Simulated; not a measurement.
# F_i in YF₃ by PBEsol and r²SCAN

An F interstitial, placed in a void with 4 neighbours (F_i) in YF₃ (Pnma), in a supercell of 64 atoms, run with PBEsol and with r²SCAN, both on PBEsol geometries, the first with 2 × 2 × 2 k-points, the second with 1 × 1 × 1 k-points. Chemical potentials are those of the pure elements in each functional. For F this is the F-rich limit, where the defect costs the least; other conditions shift all charge states alike. Each panel has its own valence edge at zero. The table lists the levels that lie inside the gap in both.

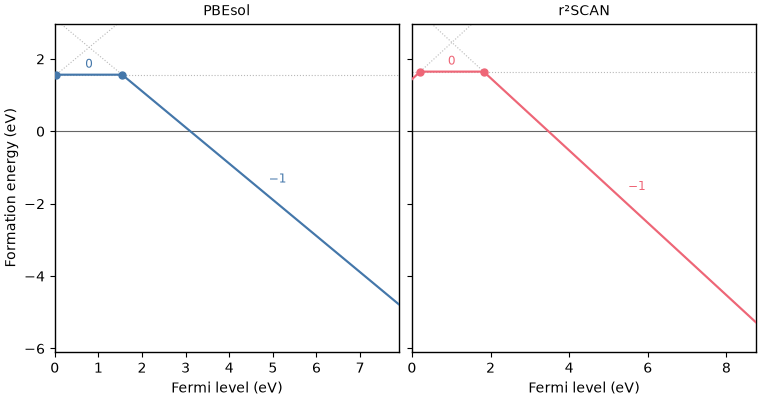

| level above the valence edge (eV) | PBEsol | r²SCAN |
| --- | --- | --- |
| ε(+1/0) | 0.03 | 0.21 |
| ε(0/−1) | 1.54 | 1.82 |
| gap | 7.89 | 8.75 |

The gap opens from 7.89 eV in PBEsol to 8.75 eV in r²SCAN. Through the gap the lowest state goes +1 → 0 → −1 in both. Of the levels inside both gaps, counted from each one's valence edge, ε(0/−1) moves the most, up by 0.28 eV. The k-points differ too, so differences of a tenth of an eV needn't come from the functional. Charge states from +1 to −1 were run. Only this site was run; in some charge states another one may be lower. Levels within about 0.2 eV of a band edge can't be told from shallow ones in a cell of 64 atoms. Where a line runs below zero the crystal would take up the defect until the Fermi level has moved. Dotted lines continue the other charge states.

Values given without a source come from calculations.

Measured cost of this study's runs, whether or not they are used above, all on 4 threads of Arm Neoverse V1, shared host:

| run | level | formula | atoms | charge | k-mesh | cutoff | runs | wall time |
| --- | --- | --- | --- | --- | --- | --- | --- | --- |
| relaxation of atoms | PBEsol | Y16F49 | 65 | -1 to +1 | 1×1×1 | 420 eV | 2 | 93 s to 3.4 min each |
| relaxation of atoms | PBEsol, spin-polarised | Y16F49 | 65 | 0 to +1 | 1×1×1 | 420 eV | 2 | 4.3 to 9.7 min each |
| relaxation of atoms | PBEsol | YF3 | 32 | 0 | 1×1×2 | 420 eV | 1 | 6 s |
| SCF and bands | PBEsol | YF3 | 16 | 0 | 5×4×6 | 420 eV | 2 | 48 to 49 s each |
| SCF, from a saved state | PBEsol | Y16F49 | 65 | -1 to +1 | 2×2×2 | 420 eV | 2 | 67 to 70 s each |
| SCF, from a saved state | PBEsol, spin-polarised | Y16F49 | 65 | 0 | 2×2×2 | 420 eV | 3 | 3.7 to 4.9 min each |
| SCF and fields at the nuclei, from a saved state | PBEsol, spin-polarised | Y16F49 | 65 | 0 to +1 | 2×2×2 | 420 eV | 2 | 3.2 to 3.3 min each |
| SCF | PBEsol | YF3 | 32 | 0 | 2×2×4 | 420 eV | 1 | 8.1 s |
| place-levels (post-processing) | PBEsol | Y16F49 | 65 | 0 | – | – | 1 | 0.48 s |
| SCF | r2SCAN | Y16F49 | 65 | -1 to +1 | 1×1×1 | 500 eV | 2 | 34 to 42 s each |
| SCF and fields at the nuclei | r2SCAN, spin-polarised | Y16F49 | 65 | 0 to +1 | 1×1×1 | 500 eV | 2 | 2.3 min each |
| SCF | r2SCAN | YF3 | 32 | 0 | 1×1×2 | 500 eV | 1 | 8.1 s |
| SCF and bands | r2SCAN | YF3 | 16 | 0 | 5×4×6 | 500 eV | 1 | 89 s |
| place-levels (post-processing) | r2SCAN | Y16F49 | 65 | 0 | – | – | 1 | 0.3 s |

Each time is that of one step. Some steps read the files of earlier runs, which need not all be listed here.
